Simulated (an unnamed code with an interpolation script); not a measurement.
# What G₀W₀ does to the density of states of ZnIn₂Te₄

ZnIn₂Te₄ (space group I4̄, No. 82); a = 6.122 Å and c = 12.240 Å. LDA levels and G₀W₀ quasiparticle levels, both computed with an electronic-structure code and interpolated to a dense mesh through Wannier functions; each level is drawn as a Gaussian (σ = 0.22 eV), and only the bands next to the gap are shown, the empty ones as far up as the interpolation can be trusted.

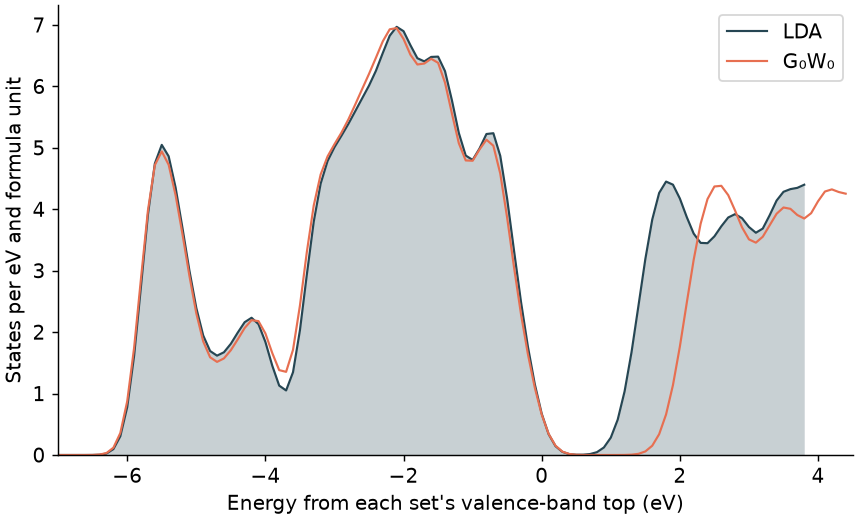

The quasiparticle correction widens the gap from 0.81 to 1.59 eV. The filled bands in the plot are 5.87 eV wide in LDA and 5.92 eV in G₀W₀. The run has no spin–orbit coupling, which matters for Te and In. With larger bases and denser meshes the G₀W₀ gap would still shift a little. It also depends on the LDA levels that it starts from.

Measured cost of this study's runs, whether or not they are used above (LDA, ZnIn2Te4, 7 atoms, k-mesh 4×4×4, cutoff 420 eV), all on 1 × NVIDIA H100 80GB HBM3 (shared by up to 6 runs) with 2 threads of AMD EPYC 7R13 (Zen 3), shared host:

| run | empty bands | screening cutoff | frequencies | wall time |
| --- | --- | --- | --- | --- |
| SCF and Wannier overlaps | – | – | – | 2.4 min |
| G0W0 | 772 | 130 eV | contour deformation | 5.4 min |
